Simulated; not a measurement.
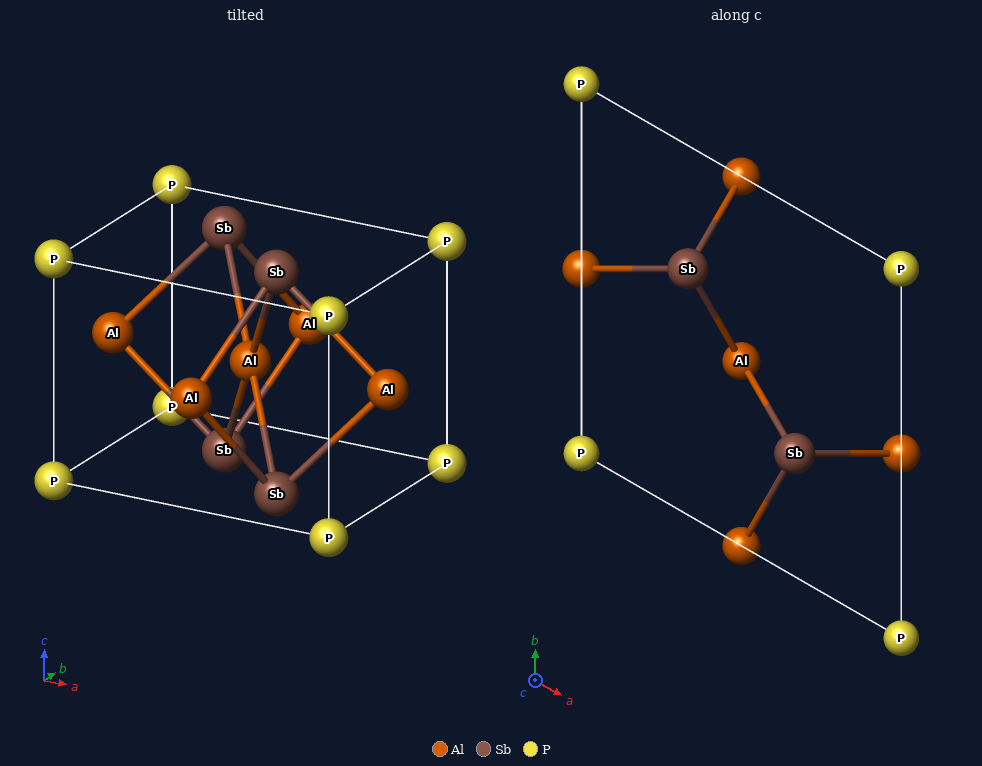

We look at a ball-and-stick model of the crystal slightly off an axis and along the c axis. The lines enclose the conventional unit cell; boundary atoms appear with their images. Cell: a = 6.86 Å, b = 6.86 Å, c = 3.84 Å, α = 90.00°, β = 90.00°, γ = 120.00°.

The cell started as a structure type filled with these elements by a generator (whether the compound takes this form wasn't checked). Earlier steps of the study, as a rule a relaxation of our own, may have changed the cell and positions, so they can lie some per cent off the listed ones. It was the input of a calculation with the program.

### Explain the picture.

It has the composition Al3Sb2P. The structure has P6/mmm (No. 191) symmetry and a primitive hexagonal lattice. Type of structure: CeCo₃B₂ type. The cell has 6 atoms, namely 3 Al, 2 Sb, 1 P. Al bonds to four Sb in a square planar arrangement at about 2.8 Å. The coordination shell of Sb holds six Al in a distorted trigonal prismatic arrangement at about 2.8 Å. The bonds build a three-dimensional framework; P atoms get no bond from the drawing's distance rule.

Level of theory and settings: unnamed code, DFT PBE, scalar-relativistic, plane waves, PAW, E_cut = 420 eV, k-grid 6×6×10, Gaussian smearing of 0.1 eV, no spin polarisation.

### Metal or not?

A metal: bands cross the Fermi level.

### State the Bader charges by element.

Al +1.15 e; Sb -1.45 e; P -0.53 e.

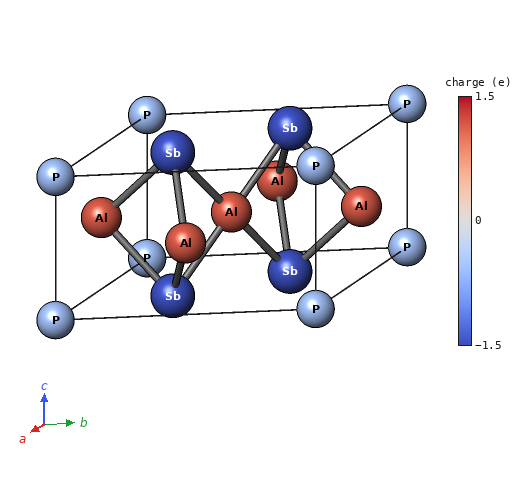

The atoms coloured by those charges. The run's cell of 6 atoms is drawn.

### Is the structure relaxed at this level of theory?

Yes. All forces vanish to within 0.01 eV/Å. The pressure is 0.0 GPa, close to zero.

The PBE single point behind this (6 atoms in its input) took 3.7 min (wall time) on one thread of AMD EPYC (Zen 3), with a peak memory of 0.69 GiB. Launch command: `dft run input.yaml --threads 1 --pin off --max-ram 2560MiB --backend cpu --events-out ev --progress --plain --runs-dir out`. The host was shared, and the program was a development build.
